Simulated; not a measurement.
# NaCrO₂: zone-centre modes as displacements

NaCrO₂, trigonal, space group R3̄m (No. 166); a = 2.963 Å and c = 15.517 Å. Drawn are three of the zone-centre modes. The arrows give direction and relative size of each atom's displacement. Modes computed with LDA+U by linear response (a plane-wave cutoff of 420 eV and 9 × 9 × 9 k-points), at the computed lattice constants.

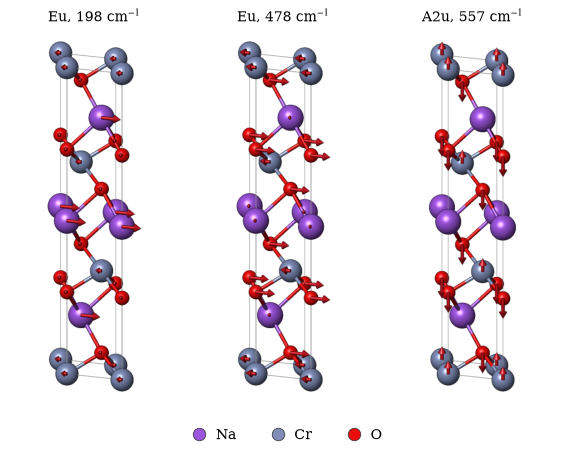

The Eu mode at 198 cm⁻¹ is twofold, so the motion can also point elsewhere; in it Na has 77 % of the kinetic energy. It absorbs infrared light. The Eu mode at 478 cm⁻¹ is twofold, so the motion can also point elsewhere; in it O has 66 % of the kinetic energy. It absorbs infrared light. The A2u mode at 557 cm⁻¹: O has 58 % of the kinetic energy. For polar vibrations these are the transverse frequencies; the longitudinal partner, which the crystal's own electric field lifts, lies higher.

The run is spin-polarised and ferromagnetic; other magnetic orders weren't compared here.

The run (DFPT phonons, LDA+U, spin-polarised, NaCrO2, 4 atoms, k-mesh 9×9×9, cutoff 420 eV) took 1.7 min on 2 threads of AMD EPYC 9B45 (Zen 5), shared host.
